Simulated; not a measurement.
# Counting the atoms in a cell of SrLaAlO₄

SrLaAlO₄ in the tetragonal space group I4mm, with a = 3.724 Å and c = 12.334 Å. This is the relaxed structure, by PBEsol with D3(BJ) dispersion.

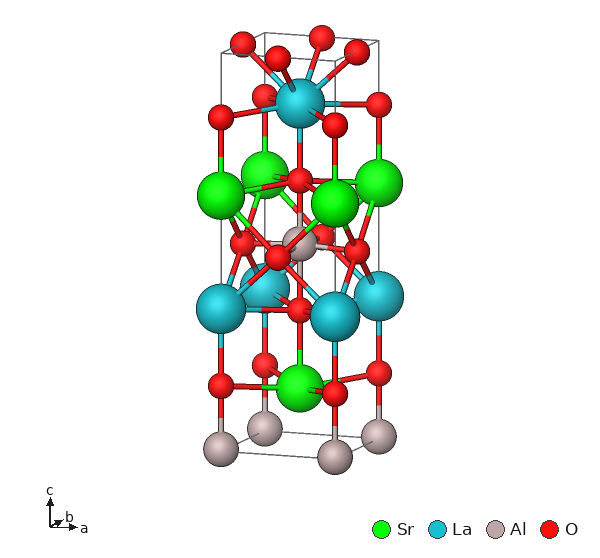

An atom on a face belongs half to this cell, one on an edge a quarter and one at a corner an eighth, since the neighbouring cells share it. That gives:

```
element       place  drawn  share of each  atoms
     Sr  on an edge      4            1/4      1
     Sr      inside      1              1      1
     La  on an edge      4            1/4      1
     La      inside      1              1      1
     Al  on an edge      4            1/4      1
     Al      inside      1              1      1
      O  on an edge      8            1/4      2
      O   on a face      8            1/2      4
      O      inside      2              1      2
```

So the cell holds 2 Sr, 2 La, 2 Al and 8 O, which is two formula units of SrLaAlO₄.

Its volume is 171.02 Å³ and the atoms in it weigh 635.01 u, so the density is 635.01 × 1.6605 / 171.02 = 6.17 g/cm³.

Whether SrLaAlO₄ takes this structure at room conditions isn't tested here.

Cost of the run (cell relaxation, PBEsol+D3(BJ), SrLaAlO4, 7 atoms, k-mesh 8×8×8, cutoff 420 eV): 21 s of wall time on 8 threads of Arm Neoverse V1, shared host.
